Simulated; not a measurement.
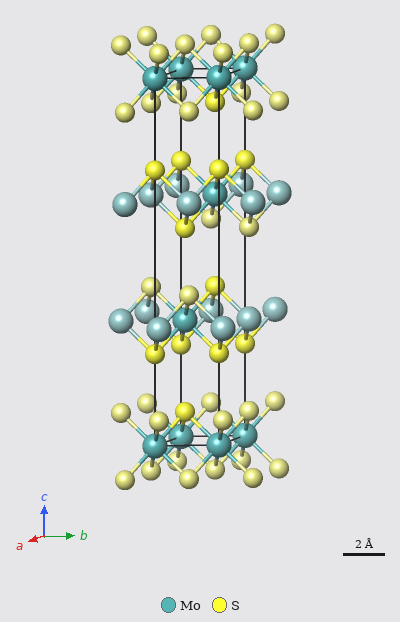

*The structure (ball-and-stick view of the cell 3 times as large as that of the calculation, set on its symmetry axes, seen slightly off an axis; neighbours outside the cell are drawn fainter). An atom can appear more than once, as a periodic image.*

Near neighbours in the periodic cell (some may lie outside the picture): Mo has 6 S at 2.39 Å; S has 3 Mo at 2.39 Å.

# Single-point calculation, with input and output: MoS2 (part 1 of 3)

MoS2 (3 atoms in the cell), computed with DFT PBEsol+U, scalar-relativistic, plane waves, PAW, Ueff = 6 eV on Mo atom 1 d, spin-polarised.

The structure derives from an entry of the Crystallography Open Database. It belongs to a series of runs on one base structure; here: random orbitals: random, high filling. Figures and captions count atoms from 1; the log counts them from 0 in places.

The input:
```yaml
crystal:
  lattice:
    - [1.58550029, 0.91538902, 6.11499825]
    - [-1.58550029, 0.91538902, 6.11499825]
    - [0.0, -1.83077804, 6.11499825]
  atoms:
    - { symbol: Mo, position: [0.0, 0.0, 0.0], spin: 2.0 }
    - { symbol: S, position: [0.75, 0.75, 0.75] }
    - { symbol: S, position: [0.25, 0.25, 0.25] }
basis:
  ecutwfc: 420
  ecutrho_ratio: 4
kpoints:
  mp_grid: { grid: [7, 7, 7] }
hamiltonian:
  xc: pbesol
  hubbard:
    sites:
      - { site: 0, l: d, u_eff: 6.0, starting_ns: [{ spin: up, occupation_matrix: s0up }, { spin: down, occupation_matrix: s0down }] }
    occupation_matrices:
      s0up:
        matrix:
          - [0.79047, -0.02477, 0.10276, -0.33594, -0.11957]
          - [-0.02477, 0.3396, -0.24924, -0.1987, 0.31506]
          - [0.10276, -0.24924, 0.22343, 0.11681, -0.25603]
          - [-0.33594, -0.1987, 0.11681, 0.30415, -0.15238]
          - [-0.11957, 0.31506, -0.25603, -0.15238, 0.34236]
      s0down:
        matrix:
          - [0.02, 0.0, 0.0, 0.0, 0.0]
          - [0.0, 0.02, 0.0, 0.0, 0.0]
          - [0.0, 0.0, 0.02, 0.0, 0.0]
          - [0.0, 0.0, 0.0, 0.02, 0.0]
          - [0.0, 0.0, 0.0, 0.0, 0.02]
    ns_hold: { iters: 12 }
scf:
  occupations: { method: gaussian, width: 0.05 }
  lower_state_search: "off"
  max_iter: 150
output:
  forces: true
  stress: true
  eigenvalues: true
  populations: true
  hubbard: { sites: [{ site: 0, l: d }] }
  write_density: true
  write_potential: true
  elf: true
  volumetric_format: npy
magnetization:
  spin_polarized: true
```

Machine: 2 threads of Arm Neoverse N1, 24 GiB of memory available, shared host.

Launch command:
```bash
dft run input.yaml --threads 2 --pin off --max-ram 3072MiB --backend cpu --events-out ev --progress --plain --runs-dir out
```

Log:
```
Warning: crystal.symmetry: narrowed to the stabiliser of the occupation matrices — unitary ops 12 → 2; lowered by the specified shell (site 0, l: d); largest admitted image defect 2.2e-16, smallest excluded 4.0e-1 — at a splitting's scale: the group the occupation matrices' own texture admits
basis.fft_grid_basis auto: the FFT boxes are laid along the combinations [[1, -1, 0], [0, 1, 0], [0, -1, 1]] of the cell's own vectors, 3.171, 6.383 and 3.171 Å long. The dense box has 24×45×24 points. Along the cell's own vectors, as sized, it would have 45×45×45, 3.52 times as many. Of the 12 symmetry operations that the crystal satisfies within crystal.symmetry.tolerance (time reversal apart; of a slab, those that keep its plane) the dense box along the cell's own vectors carries 12, and the one as laid loses 8 of those. basis.fft_grid_basis: typed keeps the cell's own vectors: state it where this run's energies or levels are differenced outside the engine with another run's, or held beside a run that keeps those vectors. Those combinations have planes normal to reciprocal vector 3, as the cell's own vectors have. Each planar average written beside output.write_density, output.write_potential has a row for each plane of the box: 24. The volumetric files lie along those combinations, not along the cell's own vectors: a cube or XSF file states them, and fields.json those of NumPy files.
Mo: projections on atomic orbitals take those of the free atom [Ar 3d10] 4s2 4p6 4d5 5s1, of charge +0.00 (hamiltonian.pseudopotentials.projection_atoms); the dataset's partial waves leave at most 6.0e-6 of an orbital's norm unspanned inside its sphere
S: projections on atomic orbitals take those of the free atom [Ne] 3s2 3p4, of charge +0.00 (hamiltonian.pseudopotentials.projection_atoms); the dataset's partial waves leave at most 1.6e-7 of an orbital's norm unspanned inside its sphere
Engine: dft, aarch64-unknown-linux-gnu
Pseudopotentials: kind: paw
Pseudopotential: Mo, paw, valence charge 14, recommended cutoff 420 eV (normal), Mo.paw
Pseudopotential: S, paw, valence charge 6, recommended cutoff 420 eV (normal), S.paw
Functional definition: PBEsol
  exchange = pbesol_x
  correlation = pbesol_c
Crystal: 3 atoms, lattice volume = 53.250 Å³
Basis set: ecut = 420 eV, 1023 PW (Γ), FFT grids on a1−a2, a2, −a2+a3, exchange–correlation on 48×90×48 points (8 copies of the dense FFT grid, shifted against one another)
Bands: 18, of which v1, the nominal top of the filled ones, is band 13 counted from 1 (12 counted from 0)
Symmetry: 2 space group operations
k-points: 172 of 343
Non-local potential: Mo, projectors of the file, l = 0: 3, l = 1: 2, l = 2: 2, l = 3: 1
Non-local potential: S, projectors of the file, l = 0: 2, l = 1: 2, l = 2: 2
PAW form: soft (Blöchl's): semilocal exchange-correlation on the pseudo side does not see the compensation charge
PAW frozen core: Mo, regenerated for the run's functional, and the local potential with it (the file was generated under x = pbe(κ = 0.804, μ = 0.2195149727645171), c = pbe(β = 0.06672455060314922))
PAW frozen core: S, regenerated for the run's functional, and the local potential with it (the file was generated under x = pbe(κ = 0.804, μ = 0.2195149727645171), c = pbe(β = 0.06672455060314922))
PAW one-centre angular grid: Mo, 590 points (default); XC on 64 Gauss nodes
PAW one-centre angular grid: S, 110 points (default); XC on 64 Gauss nodes
Initial density: superposition of atomic densities (chi_scale 0.1, normalization cell)
Starting moments: Σ|m| = 2 μB on 1 of 3 sites
Initial wavefunctions: pseudopotential atomic-orbital guess
Functional: x = pbesol(κ = 0.804, μ = 0.12345679012345678), c = pbesol(β = 0.046)
```

Run time: the run behind this (3 atoms in its input) took 2.3 min on 2 threads of Arm Neoverse N1. The machine was shared, and the program was a development build.
